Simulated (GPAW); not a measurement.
## Cost against accuracy in the optics of BAs

How far do the settings move the optical read-outs of BAs?

Program: GPAW 26.7.0. Level of theory: DFT, LDA, plane-wave PAW (GPAW data sets), scalar-relativistic, RPA, optical limit. Results are calculated unless marked as measured.

## 1. The starting structure

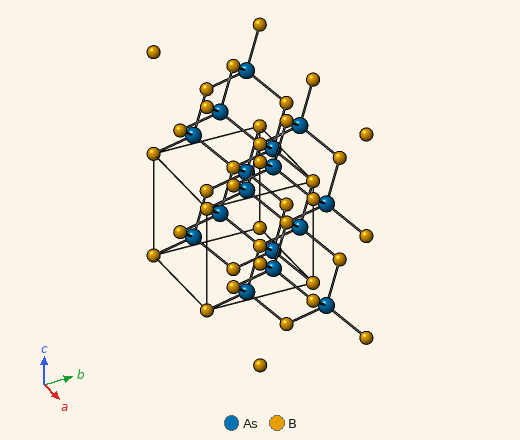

The cell as given, from a free direction (arsenic blue, boron orange). 2×1×2 cells are drawn. This picture shows the conventional cell, with its axes. Bonds to atoms that aren't drawn are left out. Some periodic images of atoms are drawn too.

Structure file:

```cif
data_structure
_symmetry_space_group_name_H-M 'F-43m'
_symmetry_Int_Tables_number 216
_cell_length_a 4.7770
_cell_length_b 4.7770
_cell_length_c 4.7770
_cell_angle_alpha 90.000
_cell_angle_beta 90.000
_cell_angle_gamma 90.000
_cell_volume 109.01
loop_
_atom_site_label
_atom_site_type_symbol
_atom_site_symmetry_multiplicity
_atom_site_Wyckoff_symbol
_atom_site_fract_x
_atom_site_fract_y
_atom_site_fract_z
_atom_site_occupancy
As1 As 4 c 0.25000 0.25000 0.25000 1
B1 B 4 a 0.00000 0.00000 0.00000 1
```

## 2. Bands for the response

At the fixed density, many empty bands are solved on the mesh of the response, since the spectrum sums over them.

This step: DFT, LDA, plane-wave PAW (GPAW data sets), scalar-relativistic, bands at fixed density (GPAW 26.7.0).

nscf.py

```python
from ase.dft.bandgap import bandgap
from gpaw import GPAW, FermiDirac

calc = GPAW('gs.gpw').fixed_density(kpts={'size': (12, 12, 12), 'gamma': True}, nbands=33, convergence={'bands': 27},
                                    occupations=FermiDirac(0.001), txt='nscf.txt')
print('gap (eV)', bandgap(calc, output=None)[0])
print('direct gap (eV)', bandgap(calc, direct=True, output=None)[0])
print('top band over the Fermi level (eV)', min(calc.get_eigenvalues(kpt=k)[26] for k in range(len(calc.get_ibz_k_points()))) - calc.get_fermi_level())
calc.write('full.gpw', mode='all')
```

Command:

```
$ OMP_NUM_THREADS=1 python nscf.py
```

Numbers of over 12 decimals in the logs are rounded to 6 here.

The program printed:

```text
Diagonalizing LCAO Hamiltonian
Converting LCAO to pw mode
convergence criteria:
- Maximum integral of absolute [eigenst]ate change: 4e-08 eV^2 / valence electron
maximum number of iterations: 150

SCF iterations
|iter     |      energy | eigst |  dens |
|iter:   1||             | +3.60 |       |
|iter:   2||             | +1.97 |       |
|iter:   3||             | -0.09 |       |
[...]
|iter:   9||             | -6.69 |       |
|iter:  10||             | -7.31 |       |
|iter:  11||             | -7.77c|       |
SCF steps: 11
  __  _  _
 | _ |_)|_||  |
 |__||  | ||/\| - 26.7.0

Versions:
  Python: 3.12.14
  ASE:    3.29.0
  Numpy:  2.5.5
  Scipy:  1.18.1
  Libxc:  7.0.0

Input parameters:
  mode=PW(ecut=500.0),
  convergence={'bands': 27},
  gpts=array([18, 18, 18]),
  kpts=MonkhorstPack(size=(12, 12, 12), gamma=True),
  maxiter=150,
  nbands=33,
  occupations=Occupations(name='fermi-dirac', width=0.001, fixmagmom=False),
  parallel={},
  xc=XC(name='LDA')

--- standard output ---
gap (eV) 1.137572
direct gap (eV) 3.270399
top band over the Fermi level (eV) 37.392916
```

The job ended after 39 s (1 thread of Arm Neoverse V1, shared host; peak memory 0.16 GiB).

Numbers from this step:

```
gap on the k-mesh      : 1.138 eV
direct gap on the mesh : 3.270 eV
```

## 3. Dielectric function, RPA

Local fields let the induced charge screen the field inside the cell, which as a rule lowers ε, most along directions where the density is uneven.

This step: DFT, LDA, plane-wave PAW (GPAW data sets), scalar-relativistic, RPA, optical limit (GPAW 26.7.0).

df.py

```python
from gpaw.response.df import DielectricFunction

df = DielectricFunction('full.gpw', frequencies={'type': 'nonlinear', 'domega0': 0.03, 'omega2': 8},
                        ecut=50,
                        eta=0.15,
                        nbands=27,
                        txt='df.txt')
for direction in ['x']:
    df.get_dielectric_function(xc='RPA', direction=direction, filename=f'df_{direction}.csv')
```

Command:

```
$ OMP_NUM_THREADS=1 python df.py
```

The program printed:

```text
Using integrator: PointIntegrator
NonLinearFrequencyDescriptor(from 0.000 to 64.253 eV, 496 points)
Nonperiodic BCs:  [False False False]
Using integrator: PointIntegrator
NonLinearFrequencyDescriptor(from 0.000 to 64.253 eV, 496 points)
Nonperiodic BCs:  [False False False]

Calculating chi0 body with:
    Ground state adapter containing:
    Number of spins: 1
    Number of kpoints: 1728
    Number of irreducible kpoints: 72
    Number of completely occupied states: 4
    Number of partially occupied states: 4

    Linear response parametrization:
    q_c: [0.0, 0.0, 0.0]
[...]
Calculating chi0 optical extensions with:
    Ground state adapter containing:
    Number of spins: 1
    Number of kpoints: 1728
    Number of irreducible kpoints: 72
    Number of completely occupied states: 4
    Number of partially occupied states: 4

    Linear response parametrization:
    Number of frequency points: 496
    Planewave cutoff: 50.0
    Number of bands: 27
    Number of planewaves: 15
    Broadening (eta): 0.15
Integrating chi0 head and wings.

Symmetries of q_c:
    Direct symmetries (Uq -> q): 24
    Indirect symmetries (TUq -> q): 24
In total 48 allowed symmetries.

72 groups of equivalent kpoints. 95.833333% reduction.

Integral kind: spectral function wings
```

It took 5 s on 1 thread; peak memory 0.2 GiB.

Numbers from this step:

| Quantity | Value |
| --- | --- |
| electronic dielectric constant ε∞, mean over x, y and z (by symmetry where fewer were run) | 9.707 |
| main peak of Im epsilon, first axis | 5.495 eV |

The Im ε, E ∥ x has structure finer than the step of the table below, so its rows give means over 1 eV, whole bins alone (the curve runs from 0 to 14.0 eV). Peaks (eV: height): 5.5: 32.0, 6.5: 20.8.

Values under the direct gap are tails of Lorentzian lines. Table of Im ε, E ∥ x by photon energy; means over each step:

```tsv
photon energy (eV)	Im ε, E ∥ x
1	0.101
2	0.285
3	1.46
4	9.13
5	19.3
6	18.5
7	11.9
8	4.94
9	4.27
10	2.33
11	1.61
12	1.54
13	1.11
```

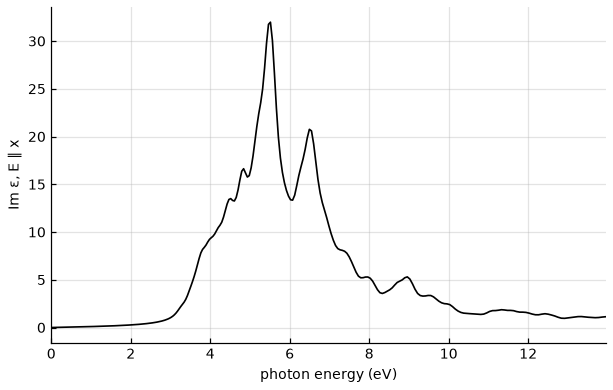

Im ε, E ∥ x, plotted against photon energy.

## 4. Scissors of 0.4 eV

The gap is opened by hand; the transitions move up and the static response falls.

Edit df.py of step 3 so:

```diff
@@ -6,2 +6,3 @@
                         nbands=27,
+                        eshift=0.4,
                         txt='df.txt')
```

Command:

```
$ OMP_NUM_THREADS=1 python df.py
```

The program printed:

```text
Using integrator: PointIntegrator
NonLinearFrequencyDescriptor(from 0.000 to 64.253 eV, 496 points)
Nonperiodic BCs:  [False False False]
Using integrator: PointIntegrator
NonLinearFrequencyDescriptor(from 0.000 to 64.253 eV, 496 points)
Nonperiodic BCs:  [False False False]

Calculating chi0 body with:
    Ground state adapter containing:
    Number of spins: 1
    Number of kpoints: 1728
    Number of irreducible kpoints: 72
    Number of completely occupied states: 4
    Number of partially occupied states: 4

    Linear response parametrization:
    q_c: [0.0, 0.0, 0.0]
[...]
Calculating chi0 optical extensions with:
    Ground state adapter containing:
    Number of spins: 1
    Number of kpoints: 1728
    Number of irreducible kpoints: 72
    Number of completely occupied states: 4
    Number of partially occupied states: 4

    Linear response parametrization:
    Number of frequency points: 496
    Planewave cutoff: 50.0
    Number of bands: 27
    Number of planewaves: 15
    Broadening (eta): 0.15
Integrating chi0 head and wings.

Symmetries of q_c:
    Direct symmetries (Uq -> q): 24
    Indirect symmetries (TUq -> q): 24
In total 48 allowed symmetries.

72 groups of equivalent kpoints. 95.833333% reduction.

Integral kind: spectral function wings
```

Run time: 4.8 s. Hardware: 1 thread; peak memory 0.2 GiB.

This step gave:

| Property | Result |
| --- | --- |
| electronic dielectric constant ε∞, mean over x, y and z (by symmetry where fewer were run) | 9.133 |
| main peak of Im epsilon, first axis | 5.896 eV |

The Im ε has structure finer than the step of the table below, so its rows give means over 1 eV, whole bins alone (the curve runs from 0 to 14.0 eV). Peaks (eV: height): base run 5.5: 32.0, 6.5: 20.8; scissors of 0.4 eV 5.9: 31.9, 6.9: 20.9.

The runs together. The Im ε by photon energy; means over each step:

```tsv
photon energy (eV)	base run	scissors of 0.4 eV
1	0.101	0.0788
2	0.285	0.205
3	1.46	0.615
4	9.13	5.56
5	19.3	13.8
6	18.5	21.7
7	11.9	15.5
8	4.94	6.65
9	4.27	4.42
10	2.33	3.08
11	1.61	1.57
12	1.54	1.71
13	1.11	1.22
```

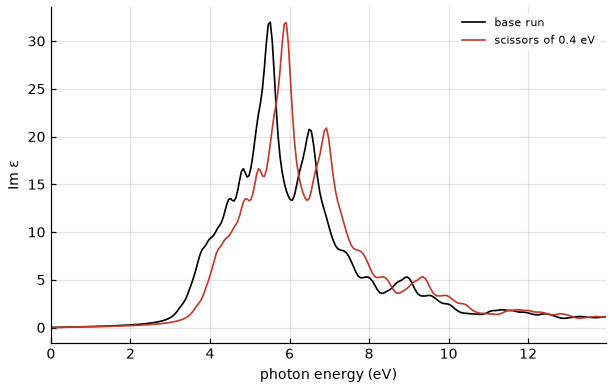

Im ε against photon energy.

ε∞ goes from 9.71 to 9.13 and the main peak goes from 5.50 to 5.90 eV, at about the same cost with the bands' step included (this step alone took 4.8 s, against 5 s).

## 5. Scissors of 0.8 eV

A scissors shift moves all empty bands up rigidly, as a cheap stand-in for the quasiparticle correction.

Edit df.py of step 4 so:

```diff
@@ -6,3 +6,3 @@
                         nbands=27,
-                        eshift=0.4,
+                        eshift=0.8,
                         txt='df.txt')
```

Command:

```
$ OMP_NUM_THREADS=1 python df.py
```

The program printed:

```text
Using integrator: PointIntegrator
NonLinearFrequencyDescriptor(from 0.000 to 64.253 eV, 496 points)
Nonperiodic BCs:  [False False False]
Using integrator: PointIntegrator
NonLinearFrequencyDescriptor(from 0.000 to 64.253 eV, 496 points)
Nonperiodic BCs:  [False False False]

Calculating chi0 body with:
    Ground state adapter containing:
    Number of spins: 1
    Number of kpoints: 1728
    Number of irreducible kpoints: 72
    Number of completely occupied states: 4
    Number of partially occupied states: 4

    Linear response parametrization:
    q_c: [0.0, 0.0, 0.0]
[...]
Calculating chi0 optical extensions with:
    Ground state adapter containing:
    Number of spins: 1
    Number of kpoints: 1728
    Number of irreducible kpoints: 72
    Number of completely occupied states: 4
    Number of partially occupied states: 4

    Linear response parametrization:
    Number of frequency points: 496
    Planewave cutoff: 50.0
    Number of bands: 27
    Number of planewaves: 15
    Broadening (eta): 0.15
Integrating chi0 head and wings.

Symmetries of q_c:
    Direct symmetries (Uq -> q): 24
    Indirect symmetries (TUq -> q): 24
In total 48 allowed symmetries.

72 groups of equivalent kpoints. 95.833333% reduction.

Integral kind: spectral function wings
```

It took 4.8 s on 1 thread; peak memory 0.2 GiB.

Numbers from this step:

```
electronic dielectric constant ε∞, mean over x, y and z (by symmetry where fewer were run) : 8.632
main peak of Im epsilon, first axis                                                        : 6.294 eV
```

The Im ε has structure finer than the step of the table below, so its rows give means over 1 eV, whole bins alone (the curve runs from 0 to 14.0 eV). Peaks (eV: height): base run 5.5: 32.0, 6.5: 20.8; scissors of 0.8 eV 6.3: 32.1, 7.3: 20.9.

The runs together. Table of Im ε by photon energy; means over each step:

```tsv
photon energy (eV)	base run	scissors of 0.8 eV
1	0.101	0.0627
2	0.285	0.155
3	1.46	0.372
4	9.13	2.47
5	19.3	10.8
6	18.5	22.1
7	11.9	16.8
8	4.94	9.39
9	4.27	4.52
10	2.33	4.07
11	1.61	1.99
12	1.54	1.69
13	1.11	1.45
```

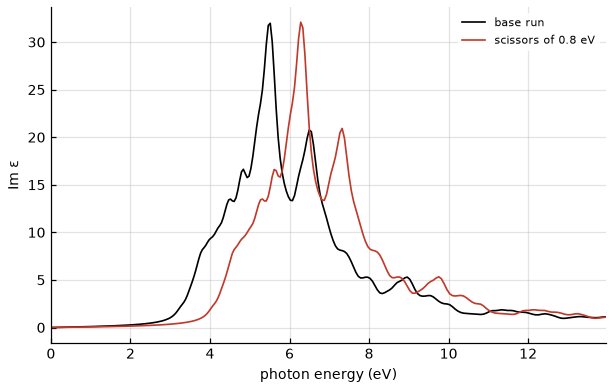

Im ε, plotted against photon energy.

ε∞ goes from 9.71 to 8.63 and the main peak goes from 5.50 to 6.29 eV, at about the same cost with the bands' step included (this step alone took 4.8 s, against 5 s).

## 6. Scissors of 1.2 eV

Edit df.py of step 5 so:

```diff
@@ -6,3 +6,3 @@
                         nbands=27,
-                        eshift=0.8,
+                        eshift=1.2,
                         txt='df.txt')
```

Command:

```
$ OMP_NUM_THREADS=1 python df.py
```

The program printed:

```text
Using integrator: PointIntegrator
NonLinearFrequencyDescriptor(from 0.000 to 64.253 eV, 496 points)
Nonperiodic BCs:  [False False False]
Using integrator: PointIntegrator
NonLinearFrequencyDescriptor(from 0.000 to 64.253 eV, 496 points)
Nonperiodic BCs:  [False False False]

Calculating chi0 body with:
    Ground state adapter containing:
    Number of spins: 1
    Number of kpoints: 1728
    Number of irreducible kpoints: 72
    Number of completely occupied states: 4
    Number of partially occupied states: 4

    Linear response parametrization:
    q_c: [0.0, 0.0, 0.0]
[...]
Calculating chi0 optical extensions with:
    Ground state adapter containing:
    Number of spins: 1
    Number of kpoints: 1728
    Number of irreducible kpoints: 72
    Number of completely occupied states: 4
    Number of partially occupied states: 4

    Linear response parametrization:
    Number of frequency points: 496
    Planewave cutoff: 50.0
    Number of bands: 27
    Number of planewaves: 15
    Broadening (eta): 0.15
Integrating chi0 head and wings.

Symmetries of q_c:
    Direct symmetries (Uq -> q): 24
    Indirect symmetries (TUq -> q): 24
In total 48 allowed symmetries.

72 groups of equivalent kpoints. 95.833333% reduction.

Integral kind: spectral function wings
```

Run time: 4.9 s. Hardware: 1 thread; peak memory 0.2 GiB.

Numbers from this step:

* electronic dielectric constant ε∞, mean over x, y and z (by symmetry where fewer were run): 8.194
* main peak of Im epsilon, first axis: 6.695 eV

The Im ε has structure finer than the step of the table below, so its rows give means over 1 eV, whole bins alone (the curve runs from 0 to 14.0 eV). Peaks (eV: height): base run 5.5: 32.0, 6.5: 20.8; scissors of 1.2 eV 6.7: 32.0, 7.7: 20.9.

The runs together. The Im ε by photon energy; means over each step:

```tsv
photon energy (eV)	base run	scissors of 1.2 eV
1	0.101	0.0509
2	0.285	0.121
3	1.46	0.262
4	9.13	0.934
5	19.3	7.29
6	18.5	16.1
7	11.9	20.4
8	4.94	14.1
9	4.27	5.80
10	2.33	4.37
11	1.61	2.71
12	1.54	1.56
13	1.11	1.63
```

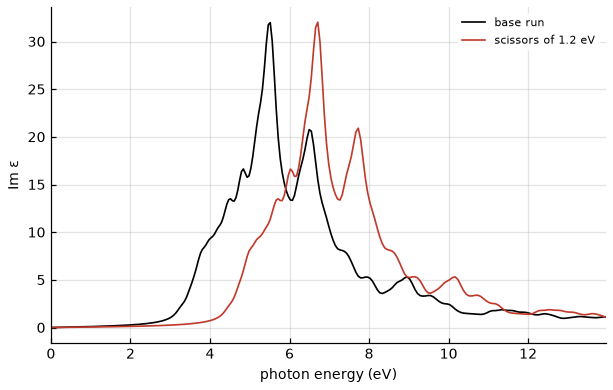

Im ε against photon energy.

ε∞ goes from 9.71 to 8.19 and the main peak goes from 5.50 to 6.69 eV, at about the same cost with the bands' step included (this step alone took 4.9 s, against 5 s).

## 7. Scissors of 1.6 eV

Edit df.py of step 6 so:

```diff
@@ -6,3 +6,3 @@
                         nbands=27,
-                        eshift=1.2,
+                        eshift=1.6,
                         txt='df.txt')
```

Command:

```
$ OMP_NUM_THREADS=1 python df.py
```

The program printed:

```text
Using integrator: PointIntegrator
NonLinearFrequencyDescriptor(from 0.000 to 64.253 eV, 496 points)
Nonperiodic BCs:  [False False False]
Using integrator: PointIntegrator
NonLinearFrequencyDescriptor(from 0.000 to 64.253 eV, 496 points)
Nonperiodic BCs:  [False False False]

Calculating chi0 body with:
    Ground state adapter containing:
    Number of spins: 1
    Number of kpoints: 1728
    Number of irreducible kpoints: 72
    Number of completely occupied states: 4
    Number of partially occupied states: 4

    Linear response parametrization:
    q_c: [0.0, 0.0, 0.0]
[...]
Calculating chi0 optical extensions with:
    Ground state adapter containing:
    Number of spins: 1
    Number of kpoints: 1728
    Number of irreducible kpoints: 72
    Number of completely occupied states: 4
    Number of partially occupied states: 4

    Linear response parametrization:
    Number of frequency points: 496
    Planewave cutoff: 50.0
    Number of bands: 27
    Number of planewaves: 15
    Broadening (eta): 0.15
Integrating chi0 head and wings.

Symmetries of q_c:
    Direct symmetries (Uq -> q): 24
    Indirect symmetries (TUq -> q): 24
In total 48 allowed symmetries.

72 groups of equivalent kpoints. 95.833333% reduction.

Integral kind: spectral function wings
```

Run time: 4.8 s. Hardware: 1 thread; peak memory 0.2 GiB.

This step gave:

| Property | Result |
| --- | --- |
| electronic dielectric constant ε∞, mean over x, y and z (by symmetry where fewer were run) | 7.807 |
| main peak of Im epsilon, first axis | 7.094 eV |

The Im ε has structure finer than the step of the table below, so its rows give means over 1 eV, whole bins alone (the curve runs from 0 to 14.0 eV). Peaks (eV: height): base run 5.5: 32.0, 6.5: 20.8; scissors of 1.6 eV 7.1: 32.1, 8.1: 20.7.

The runs together. Table of Im ε by photon energy; means over each step:

```tsv
photon energy (eV)	base run	scissors of 1.6 eV
1	0.101	0.0420
2	0.285	0.0975
3	1.46	0.196
4	9.13	0.478
5	19.3	3.93
6	18.5	12.3
7	11.9	22.3
8	4.94	16.2
9	4.27	7.75
10	2.33	4.46
11	1.61	3.63
12	1.54	1.74
13	1.11	1.74
```

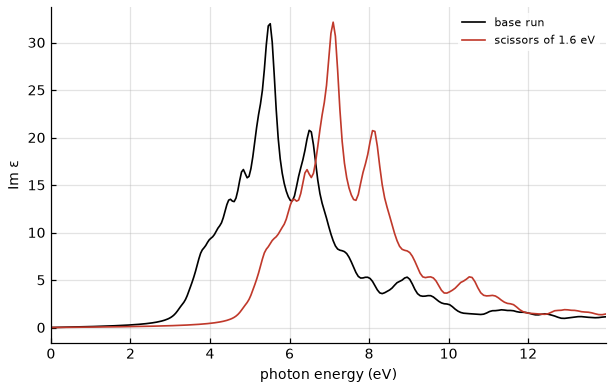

Im ε against photon energy.

ε∞ goes from 9.71 to 7.81 and the main peak goes from 5.50 to 7.09 eV, at about the same cost with the bands' step included (this step alone took 4.8 s, against 5 s).

## 8. Scissors of 2 eV

Edit df.py of step 7 so:

```diff
@@ -6,3 +6,3 @@
                         nbands=27,
-                        eshift=1.6,
+                        eshift=2.0,
                         txt='df.txt')
```

Command:

```
$ OMP_NUM_THREADS=1 python df.py
```

The program printed:

```text
Using integrator: PointIntegrator
NonLinearFrequencyDescriptor(from 0.000 to 64.253 eV, 496 points)
Nonperiodic BCs:  [False False False]
Using integrator: PointIntegrator
NonLinearFrequencyDescriptor(from 0.000 to 64.253 eV, 496 points)
Nonperiodic BCs:  [False False False]

Calculating chi0 body with:
    Ground state adapter containing:
    Number of spins: 1
    Number of kpoints: 1728
    Number of irreducible kpoints: 72
    Number of completely occupied states: 4
    Number of partially occupied states: 4

    Linear response parametrization:
    q_c: [0.0, 0.0, 0.0]
[...]
Calculating chi0 optical extensions with:
    Ground state adapter containing:
    Number of spins: 1
    Number of kpoints: 1728
    Number of irreducible kpoints: 72
    Number of completely occupied states: 4
    Number of partially occupied states: 4

    Linear response parametrization:
    Number of frequency points: 496
    Planewave cutoff: 50.0
    Number of bands: 27
    Number of planewaves: 15
    Broadening (eta): 0.15
Integrating chi0 head and wings.

Symmetries of q_c:
    Direct symmetries (Uq -> q): 24
    Indirect symmetries (TUq -> q): 24
In total 48 allowed symmetries.

72 groups of equivalent kpoints. 95.833333% reduction.

Integral kind: spectral function wings
```

The job ended after 4.8 s (1 thread; peak memory 0.2 GiB).

Read-outs, printed or worked out from the files:

| Quantity | Value |
| --- | --- |
| electronic dielectric constant ε∞, mean over x, y and z (by symmetry where fewer were run) | 7.461 |
| main peak of Im epsilon, first axis | 7.494 eV |

The Im ε has structure finer than the step of the table below, so its rows give means over 1 eV, whole bins alone (the curve runs from 0 to 14.0 eV). Peaks (eV: height): base run 5.5: 32.0, 6.5: 20.8; scissors of 2 eV 7.5: 32.1, 8.5: 20.9.

The runs together. Im ε against photon energy; means over each step:

```tsv
photon energy (eV)	base run	scissors of 2 eV
1	0.101	0.0351
2	0.285	0.0799
3	1.46	0.153
4	9.13	0.321
5	19.3	1.50
6	18.5	9.15
7	11.9	19.3
8	4.94	18.5
9	4.27	11.9
10	2.33	4.99
11	1.61	4.31
12	1.54	2.36
13	1.11	1.63
```

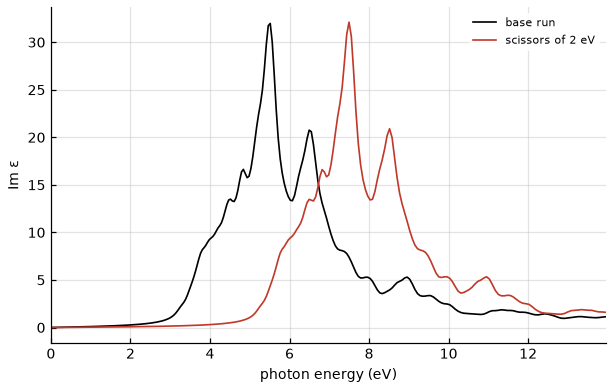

Im ε, plotted against photon energy.

ε∞ goes from 9.71 to 7.46 and the main peak goes from 5.50 to 7.49 eV, at about the same cost with the bands' step included (this step alone took 4.8 s, against 5 s).

## 9. Cost and result

Times include the step that made the bands; memory is that of the last step alone.

Times are for 1 thread of Arm Neoverse V1, shared host. Results by setting:

```tsv
no.	run	electronic dielectric constant ε∞, mean over x, y and z (by symmetry where fewer were run)	main peak of Im epsilon, first axis (eV)	time	memory (GiB)
1	dielectric function, RPA	9.707	5.495	44 s	0.2
2	scissors of 0.4 eV	9.133	5.896	44 s	0.2
3	scissors of 0.8 eV	8.632	6.294	44 s	0.2
4	scissors of 1.2 eV	8.194	6.695	44 s	0.2
5	scissors of 1.6 eV	7.807	7.094	44 s	0.2
6	scissors of 2 eV	7.461	7.494	44 s	0.2
```

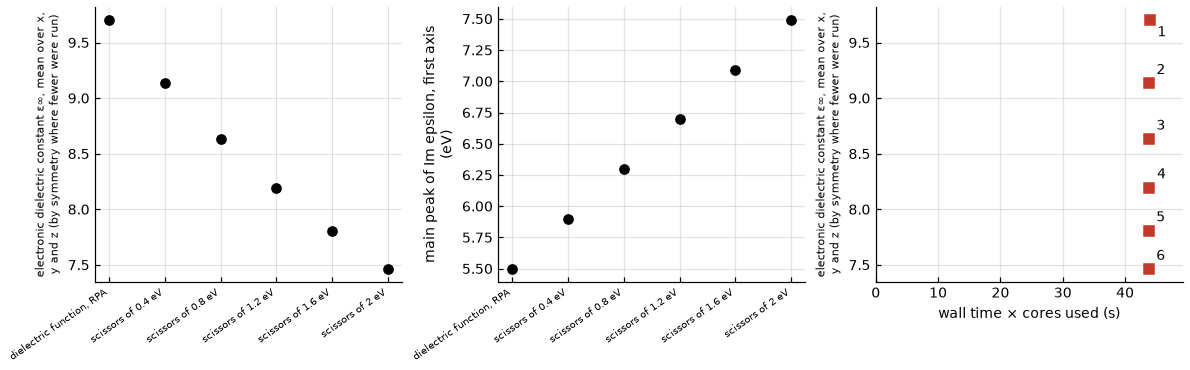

The series as plots; the last panel sets the first result against cost, with the runs numbered as in the table.

## 10. Outcome

```
electronic dielectric constant ε∞, mean over x, y and z (by symmetry where fewer were run) (RPA) : 9.71
main peak of Im epsilon, first axis                                                              : 5.50 eV
```

**Reading.** ε∞ moves most in “scissors of 2 eV” (-23 %), “scissors of 1.6 eV” (-20 %) and “scissors of 1.2 eV” (-16 %). On the mesh the gap is 1.14 eV and the least direct gap 3.27 eV, so on this mesh the band edges lie at different points. Across the runs of step 9 the electronic dielectric constant ε∞, mean over x, y and z (by symmetry where fewer were run) runs from 7.46 (scissors of 2 eV) to 9.71 (dielectric function, RPA). Excitons and phonon-assisted transitions are missing; LDA gaps are as a rule too small, which pulls the onset down and ε∞ up. The sum runs over mesh points, so small or evenly spaced maxima can still be ripples of the mesh.

[Machine, clock and banner lines and Python warnings are left out of the logs.]

[Logs are printed without paths, hosts, clocks, repeated set-up lines and the standing remarks that a program may print on its own settings, such as how far it seeks lower states.]

[Hosts, paths, dates, database ids (printed as entryN), source tags and the programs' standing remarks are cut or masked in the printed files.]
